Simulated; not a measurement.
# CH2BFTe: one molecule under many settings

Aim: run CH2BFTe under a spread of inputs, and see what each costs and gives.

The runs use an electronic-structure code, Gaussian basis; the settings change from run to run.

1 further run of the same task is left out (for a known fault of the program).

## Step 1: The geometry

The geometry comes from an earlier relaxation with PBE0-D4 in a triple-zeta def2 set; it is a stationary point. Te takes a core potential in def2 sets; no spin-orbit term is included.

SMILES `FB1C[Te]1`, 6 atoms, charge 0, spin multiplicity 1.

Atoms are counted from 1 here; the program's logs count them from 0.

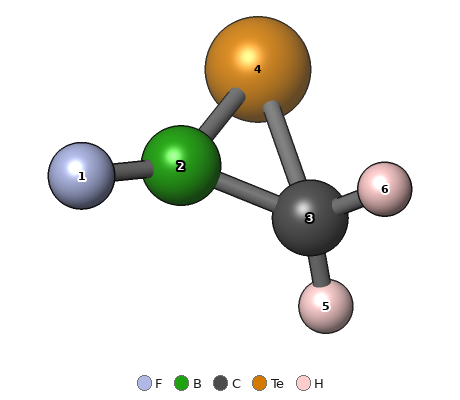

The structure; fluorine light blue, boron green, carbon dark grey, tellurium orange, hydrogen pink; atoms are numbered from 1 in the order of the file.

## Step 2: SVWN5/def2-TZVP

This run has charge +1, multiplicity 2, a grid of angular degree 11, a point charge of 1.00 e beside it.

The input, in.yaml:

```yaml
crystal:
  periodic: [false, false, false]
  atoms:
    - {symbol: F, position_ang: [-0.133189, -2.083719, 0.395009]}
    - {symbol: B, position_ang: [-0.277624, -0.840388, 0.026285]}
    - {symbol: C, position_ang: [0.409285, 0.511750, 0.095002]}
    - {symbol: Te, position_ang: [-1.563403, 0.473977, -0.993965]}
    - {symbol: H, position_ang: [1.237277, 0.756387, -0.563759]}
    - {symbol: H, position_ang: [0.369753, 1.117895, 0.995229]}
basis:
  gaussian: {orbitals: def2-TZVP, final_grid: {core_spheres: 5, valence_spheres: 4, degree: 11}, point_charges: [{charge: 1.00, position_ang: [5.512, -0.306, 0.388]}]}
total_charge: 1
magnetization: {spin_polarized: true, initial_magnetization: 1}
hamiltonian: {xc: {name: SVWN5}}
```

The run is started by

```
> dft run in.yaml --threads 2 --pin off --events-out ev --progress --plain --max-ram 4352MiB
```

The log of the run:

```text
Functional definition: SVWN5
  name "SVWN5"
  cite "Dirac, Proc. Camb. Phil. Soc. 26, 376 (1930) doi:10.1017/S0305004100016108"
  cite "Slater, Phys. Rev. 81, 385 (1951) doi:10.1103/PhysRev.81.385"
  cite "Vosko, Wilk & Nusair, Can. J. Phys. 58, 1200 (1980) doi:10.1139/p80-159"
  exchange = slater_x
  correlation = vwn5_c
979 factors; their error is unknown
mean field evaluation 1: about -11661.6176 eV, gradient 9.1e1 eV
mean field evaluation 2: about -11004.4145 eV, gradient 3.0e2 eV
mean field evaluation 4: about -11658.1702 eV, gradient 1.1e2 eV
mean field evaluation 8: about -11703.1276 eV, gradient 1.2e0 eV
mean field evaluation 16: about -11703.0601 eV, gradient 1.1e-2 eV
mean field evaluation 32: about -11702.2654 eV, gradient 2.0e0 eV
mean field -11703.06010557 eV, -430.0795262607 hartree, gradient 6.9e-5 eV, S^2 0.751977; 4 other end points of the search recorded, 0 dependent functions left out
reference -11703.06013506 eV, -430.0795273442 hartree; 23, 22 occupied and 132, 133 virtual orbitals, 979 factors
Total energy: -11703.06013506 eV, -430.0795273442 hartree
```

Wall time 2.1 s (2 threads of Arm Neoverse V1, shared host).

⟨S²⟩ 0.752.

## Step 3: wB97X-V/def2-TZVPD

This run has charge +1, multiplicity 2, atoms shaken by 0.08 Å.

The input, in.yaml:

```yaml
crystal:
  periodic: [false, false, false]
  atoms:
    - {symbol: F, position_ang: [-0.238816, -2.180585, 0.432150]}
    - {symbol: B, position_ang: [-0.325915, -0.869293, -0.026861]}
    - {symbol: C, position_ang: [0.487723, 0.463008, 0.063877]}
    - {symbol: Te, position_ang: [-1.444519, 0.398725, -1.007193]}
    - {symbol: H, position_ang: [1.136077, 0.728249, -0.518684]}
    - {symbol: H, position_ang: [0.364318, 1.031748, 1.020186]}
basis:
  gaussian: {orbitals: def2-TZVPD}
total_charge: 1
magnetization: {spin_polarized: true, initial_magnetization: 1}
hamiltonian: {xc: {name: wB97X-V}}
output: {forces: true}
```

Launched as before.

The log of the run (excerpt; [...] marks lines left out):

```text
Functional definition: wB97X-V
  name "wB97X-V"
  cite "Mardirossian & Head-Gordon, Phys. Chem. Chem. Phys. 16, 9904 (2014) doi:10.1039/C3CP54374A"
  cite "Becke, J. Chem. Phys. 107, 8554 (1997) doi:10.1063/1.475007"
  cite "Vydrov & Van Voorhis, J. Chem. Phys. 133, 244103 (2010) doi:10.1063/1.3521275"
[...]
      + integral(e_c_pw_opposite_spin*poly(b97_u_opposite, cos0, cos1)) + vv10(b, c)
1112 factors; their error is unknown
342 factors; integrals over basis functions are off by at most 2.9e-5 eV
[...]
mean field -11746.75870938 eV, -431.6854203306 hartree, gradient 6.8e-5 eV, S^2 0.753694; 4 other end points of the search recorded, 0 dependent functions left out
[...]
reference -11746.75870757 eV, -431.6854202643 hartree; 23, 22 occupied and 168, 169 virtual orbitals, 1112 factors
Total energy: -11746.75870757 eV, -431.6854202643 hartree
Atom 0 at    -0.238816    -2.180585     0.432150 Å, force    -0.438494     3.782981    -1.393785 eV/Å
Atom 1 at    -0.325915    -0.869293    -0.026861 Å, force     4.061413    -5.847268     3.958145 eV/Å
Atom 2 at     0.487723     0.463008     0.063877 Å, force    -8.717405    -3.788329     7.039751 eV/Å
Atom 3 at    -1.444519     0.398725    -1.007193 Å, force    -2.745868     3.105623    -2.360699 eV/Å
Atom 4 at     1.136077     0.728249    -0.518684 Å, force     7.606511     3.117530    -6.535807 eV/Å
Atom 5 at     0.364318     1.031748     1.020186 Å, force     0.233842    -0.370538    -0.707605 eV/Å
Dipole moment:     0.152333     0.445992     0.001070 e Å
```

It took 29 s on 2 threads of Arm Neoverse V1, shared host; peak memory 0.74 GiB.

Largest force 11.828 eV/Å, ⟨S²⟩ 0.754.

## Step 4: PBE0/def2-TZVPD

This run has high accuracy.

The input, in.yaml:

```yaml
crystal:
  periodic: [false, false, false]
  atoms:
    - {symbol: F, position_ang: [-0.133189, -2.083719, 0.395009]}
    - {symbol: B, position_ang: [-0.277624, -0.840388, 0.026285]}
    - {symbol: C, position_ang: [0.409285, 0.511750, 0.095002]}
    - {symbol: Te, position_ang: [-1.563403, 0.473977, -0.993965]}
    - {symbol: H, position_ang: [1.237277, 0.756387, -0.563759]}
    - {symbol: H, position_ang: [0.369753, 1.117895, 0.995229]}
basis:
  gaussian: {orbitals: def2-TZVPD}
hamiltonian: {xc: {name: PBE0}}
accuracy: high
output: {forces: true}
```

The command is unchanged.

The log of the run (excerpt; [...] marks lines left out):

```text
Functional definition: PBE0
  name "PBE0"
  cite "Adamo & Barone, J. Chem. Phys. 110, 6158 (1999) doi:10.1063/1.478522"
  cite "Perdew, Burke & Ernzerhof, Phys. Rev. Lett. 77, 3865 (1996) doi:10.1103/PhysRevLett.77.3865"
  parent pbe
[...]
3178 factors; integrals over basis functions are off by at most 3.7e-9 eV
[...]
mean field -11754.44152906 eV, -431.9677587463 hartree, gradient 6.1e-8 eV, S^2 0.000000; 0 other end points of the search recorded, 0 dependent functions left out
[...]
reference -11754.44153294 eV, -431.9677588889 hartree; 23, 23 occupied and 168, 168 virtual orbitals, 3178 factors
Total energy: -11754.44153294 eV, -431.9677588889 hartree
Atom 0 at    -0.133189    -2.083719     0.395009 Å, force     0.003572    -0.026270     0.008001 eV/Å
Atom 1 at    -0.277624    -0.840388     0.026285 Å, force     0.000167     0.018908    -0.004082 eV/Å
Atom 2 at     0.409285     0.511750     0.095002 Å, force    -0.000407    -0.000117    -0.000282 eV/Å
Atom 3 at    -1.563403     0.473977    -0.993965 Å, force    -0.006979     0.005035    -0.005114 eV/Å
Atom 4 at     1.237277     0.756387    -0.563759 Å, force     0.003067     0.000732    -0.001535 eV/Å
Atom 5 at     0.369753     1.117895     0.995229 Å, force     0.000580     0.001712     0.003012 eV/Å
Dipole moment:     0.164705     0.177840     0.050407 e Å
```

Run time: 20 s. Hardware: 2 threads of Arm Neoverse V1, shared host; peak memory 0.99 GiB.

Largest force 0.028 eV/Å, dipole 1.19 D.

## Step 5: B2GP-PLYP/def2-mTZVPP

Set apart from the defaults: atoms shaken by 0.03 Å.

The input, in.yaml:

```yaml
crystal:
  periodic: [false, false, false]
  atoms:
    - {symbol: F, position_ang: [-0.125735, -2.104305, 0.397665]}
    - {symbol: B, position_ang: [-0.273755, -0.876832, 0.071710]}
    - {symbol: C, position_ang: [0.403238, 0.541780, 0.085614]}
    - {symbol: Te, position_ang: [-1.577643, 0.464812, -0.955504]}
    - {symbol: H, position_ang: [1.247000, 0.759603, -0.594776]}
    - {symbol: H, position_ang: [0.374174, 1.115219, 1.036011]}
basis:
  gaussian: {orbitals: def2-mTZVPP}
hamiltonian: {xc: {name: B2GP-PLYP}}
```

Launched as before.

The log of the run (excerpt; [...] marks lines left out):

```text
Functional definition: B2GP-PLYP
  name "B2GP-PLYP"
  cite "Karton, Tarnopolsky, Lamère, Schatz & Martin, J. Phys. Chem. A 112, 12868 (2008) doi:10.1021/jp801805p"
  cite "Becke, Phys. Rev. A 38, 3098 (1988) doi:10.1103/PhysRevA.38.3098"
  cite "Lee, Yang & Parr, Phys. Rev. B 37, 785 (1988) doi:10.1103/PhysRevB.37.785"
[...]
1072 factors; integrals over basis functions are off by at most 1.0e-3 eV
[...]
mean field -11737.82934247 eV, -431.3572721494 hartree, gradient 4.4e-6 eV, S^2 0.000000; 0 other end points of the search recorded, 0 dependent functions left out
7 core orbitals not correlated: weight in the atoms' cores, before any rotation towards them, 1.000 or more for the frozen orbitals, at most 0.000 for the correlated occupied ones
reference -11737.82944363 eV, -431.3572758669 hartree; 16, 16 occupied and 85, 85 virtual orbitals, 1072 factors
second order -18.92114468 eV of doubles, -0.00000000 eV of singles
Total energy: -11744.64105572 eV, -431.6075979940 hartree
```

It took 2.8 s on 2 threads of Arm Neoverse V1, shared host.

## Step 6: B2GP-PLYP/x2c-TZVPPall

Options: high accuracy, the search for lower states set to light.

The input, in.yaml:

```yaml
crystal:
  periodic: [false, false, false]
  atoms:
    - {symbol: F, position_ang: [-0.133189, -2.083719, 0.395009]}
    - {symbol: B, position_ang: [-0.277624, -0.840388, 0.026285]}
    - {symbol: C, position_ang: [0.409285, 0.511750, 0.095002]}
    - {symbol: Te, position_ang: [-1.563403, 0.473977, -0.993965]}
    - {symbol: H, position_ang: [1.237277, 0.756387, -0.563759]}
    - {symbol: H, position_ang: [0.369753, 1.117895, 0.995229]}
basis:
  gaussian: {orbitals: x2c-TZVPPall}
hamiltonian: {xc: {name: B2GP-PLYP}}
accuracy: high
scf: {lower_state_search: light}
output: {forces: true}
```

Same command.

The log of the run (excerpt; [...] marks lines left out):

```text
Functional definition: B2GP-PLYP
  name "B2GP-PLYP"
  cite "Karton, Tarnopolsky, Lamère, Schatz & Martin, J. Phys. Chem. A 112, 12868 (2008) doi:10.1021/jp801805p"
  cite "Becke, Phys. Rev. A 38, 3098 (1988) doi:10.1103/PhysRevA.38.3098"
  cite "Lee, Yang & Parr, Phys. Rev. B 37, 785 (1988) doi:10.1103/PhysRevB.37.785"
[...]
3086 factors; integrals over basis functions are off by at most 7.7e-9 eV
[...]
mean field -189302.68230451 eV, -6956.7452607241 hartree, gradient 6.6e-8 eV, S^2 0.000000; 0 other end points of the search recorded, 0 dependent functions left out
21 core orbitals not correlated: weight in the atoms' cores, before any rotation towards them, 1.000 or more for the frozen orbitals, at most 0.000 for the correlated occupied ones
reference -189302.68232141 eV, -6956.7452613452 hartree; 16, 16 occupied and 144, 144 virtual orbitals, 3086 factors
second order -30.54923465 eV of doubles, -0.00000000 eV of singles
[...]
Total energy: -189313.68004588 eV, -6957.1494202651 hartree
Relativity: scalar
Atom 0 at    -0.133189    -2.083719     0.395009 Å, force     0.016686    -0.084592     0.028823 eV/Å
Atom 1 at    -0.277624    -0.840388     0.026285 Å, force    -0.001183     0.089374    -0.021170 eV/Å
Atom 2 at     0.409285     0.511750     0.095002 Å, force     0.277931     0.128714     0.124724 eV/Å
Atom 3 at    -1.563403     0.473977    -0.993965 Å, force    -0.151251     0.011987    -0.087009 eV/Å
Atom 4 at     1.237277     0.756387    -0.563759 Å, force    -0.141725    -0.043278     0.104211 eV/Å
Atom 5 at     0.369753     1.117895     0.995229 Å, force    -0.000456    -0.102205    -0.149579 eV/Å
Dipole moment:     0.160956     0.175444     0.048876 e Å
```

It took 56 s on 2 threads of Arm Neoverse V1, shared host; peak memory 1 GiB.

Largest force 0.331 eV/Å, dipole 1.17 D.

## Step 7: RPBE/def2-TZVPP

This run has charge +1, multiplicity 2, atoms shaken by 0.03 Å.

The input, in.yaml:

```yaml
crystal:
  periodic: [false, false, false]
  atoms:
    - {symbol: F, position_ang: [-0.125759, -2.060337, 0.388098]}
    - {symbol: B, position_ang: [-0.286375, -0.798882, 0.029841]}
    - {symbol: C, position_ang: [0.381553, 0.501337, 0.070037]}
    - {symbol: Te, position_ang: [-1.539745, 0.522572, -0.941220]}
    - {symbol: H, position_ang: [1.243477, 0.728685, -0.592627]}
    - {symbol: H, position_ang: [0.350054, 1.142490, 1.015604]}
basis:
  gaussian: {orbitals: def2-TZVPP}
total_charge: 1
magnetization: {spin_polarized: true, initial_magnetization: 1}
hamiltonian: {xc: {name: RPBE}}
output: {forces: true}
```

Same command.

The log of the run (excerpt; [...] marks lines left out):

```text
Functional definition: RPBE
  name "RPBE"
  cite "Hammer, Hansen & Nørskov, Phys. Rev. B 59, 7413 (1999) doi:10.1103/PhysRevB.59.7413"
  cite "Perdew, Burke & Ernzerhof, Phys. Rev. Lett. 77, 3865 (1996) doi:10.1103/PhysRevLett.77.3865"
[...]
1009 factors; their error is unknown
[...]
mean field -11751.78168431 eV, -431.8700112547 hartree, gradient 7.7e-5 eV, S^2 0.754127; 2 other end points of the search recorded, 0 dependent functions left out
[...]
reference -11751.78172189 eV, -431.8700126357 hartree; 23, 22 occupied and 148, 149 virtual orbitals, 1009 factors
Total energy: -11751.78172189 eV, -431.8700126357 hartree
Atom 0 at    -0.125759    -2.060337     0.388098 Å, force    -0.367131     0.863945    -0.379697 eV/Å
Atom 1 at    -0.286375    -0.798882     0.029841 Å, force     1.373036    -4.072764     1.698456 eV/Å
Atom 2 at     0.381553     0.501337     0.070037 Å, force     1.339268     1.934900     1.059532 eV/Å
Atom 3 at    -1.539745     0.522572    -0.941220 Å, force    -2.214570     1.701016    -1.593178 eV/Å
Atom 4 at     1.243477     0.728685    -0.592627 Å, force    -0.255781     0.115264     0.236756 eV/Å
Atom 5 at     0.350054     1.142490     1.015604 Å, force     0.125178    -0.542361    -1.021870 eV/Å
Dipole moment:     0.245743     0.330513     0.063311 e Å
```

It took 4.9 s on 2 threads of Arm Neoverse V1, shared host.

Largest force 4.621 eV/Å, ⟨S²⟩ 0.754.

## Step 8: wB97M-V/def2-SVPD

This run has multiplicity 3, atoms shaken by 0.08 Å, density fitting with def2-universal-jkfit.

The input, in.yaml:

```yaml
crystal:
  periodic: [false, false, false]
  atoms:
    - {symbol: F, position_ang: [-0.094289, -2.029609, 0.335575]}
    - {symbol: B, position_ang: [-0.329635, -0.782710, 0.088199]}
    - {symbol: C, position_ang: [0.431454, 0.463116, 0.167416]}
    - {symbol: Te, position_ang: [-1.553351, 0.545933, -1.001668]}
    - {symbol: H, position_ang: [1.189851, 0.694158, -0.642518]}
    - {symbol: H, position_ang: [0.297344, 1.124974, 1.084428]}
basis:
  gaussian: {orbitals: def2-SVPD, fitting: {mean_field: def2-universal-jkfit}}
magnetization: {spin_polarized: true, initial_magnetization: 2}
hamiltonian: {xc: {name: wB97M-V}}
```

The command is unchanged.

The log of the run (excerpt; [...] marks lines left out):

```text
Functional definition: wB97M-V
  name "wB97M-V"
  cite "Mardirossian & Head-Gordon, J. Chem. Phys. 144, 214110 (2016) doi:10.1063/1.4952647"
  cite "Becke, J. Chem. Phys. 107, 8554 (1997) doi:10.1063/1.475007"
  cite "Vydrov & Van Voorhis, J. Chem. Phys. 133, 244103 (2010) doi:10.1063/1.3521275"
  # Of w^i u^j: cxij and so on, Table III.
[...]
  gx(w, u) = 1 - cx + cx01*u + cx10*w
  gss(w, u) = css00 + css04*u^4 + css10*w + css20*w^2 + css43*w^4*u^3
  gos(w, u) = cos00 + cos10*w + (cos20 + cos21*u)*w^2 + (cos60 + cos61*u)*w^6
[...]
      + integral(e_c_pw_mod_opposite_spin*gos(b97_w_opposite, b97_u_opposite)) + vv10(b, c)
481 factors; integrals over basis functions are off by at most 2.5e-1 eV
481 factors; integrals over basis functions are off by at most 5.2e-4 eV
[...]
mean field -11748.04358715 eV, -431.7326387177 hartree, gradient 3.0e-5 eV, S^2 2.005619; 6 other end points of the search recorded, 0 dependent functions left out
reference -11748.04365852 eV, -431.7326413404 hartree; 24, 22 occupied and 90, 92 virtual orbitals, 481 factors
Total energy: -11748.04365852 eV, -431.7326413404 hartree
```

Run time: 23 s. Hardware: 2 threads of Arm Neoverse V1, shared host; peak memory 0.46 GiB.

⟨S²⟩ 2.006.

## Step 9: The runs in one table

```csv
level,charge,multiplicity,geometry,functions,energy (eV),time
SVWN5/def2-TZVP,1,2,"relaxed, point charge",155,-11703.060,2.1 s
wB97X-V/def2-TZVPD,1,2,shaken,191,-11746.759,29 s
PBE0/def2-TZVPD,0,1,relaxed,191,-11754.442,20 s
B2GP-PLYP/def2-mTZVPP,0,1,shaken,108,-11744.641,2.8 s
B2GP-PLYP/x2c-TZVPPall,0,1,relaxed,181,-189313.680,56 s
RPBE/def2-TZVPP,1,2,shaken,171,-11751.782,4.9 s
wB97M-V/def2-SVPD,0,3,shaken,114,-11748.044,23 s
```

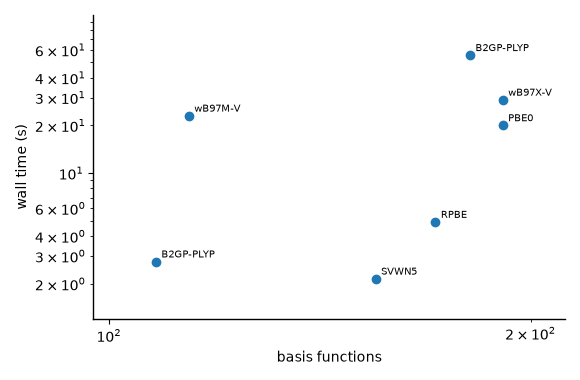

Wall time against the number of basis functions (shared host).

## Step 10: Outcome

```
                                         quantity                         value
                                             runs                             7
                                         quickest        SVWN5/def2-TZVP, 2.1 s
                                          slowest  B2GP-PLYP/x2c-TZVPPall, 56 s
spread of total energies, same state and geometry                   177559.2 eV
                  dipole, same state and geometry                1.17 to 1.19 D
```

In words: Run time spans a factor of 26, from SVWN5/def2-TZVP to B2GP-PLYP/x2c-TZVPPall. The jobs differ in tasks and options as well as level. The totals spread over 177559 eV; they can't be compared across methods or bases. Some of these runs are scalar-relativistic and others not, which shifts the totals of all-electron atoms past neon by eV; core potentials, where a basis has them, take the core out of the total altogether. At the PBE0-D4/def2-TZVP geometry and in the same state, runs without warnings or point charges leave forces up to 0.33 eV/Å (B2GP-PLYP/x2c-TZVPPall).
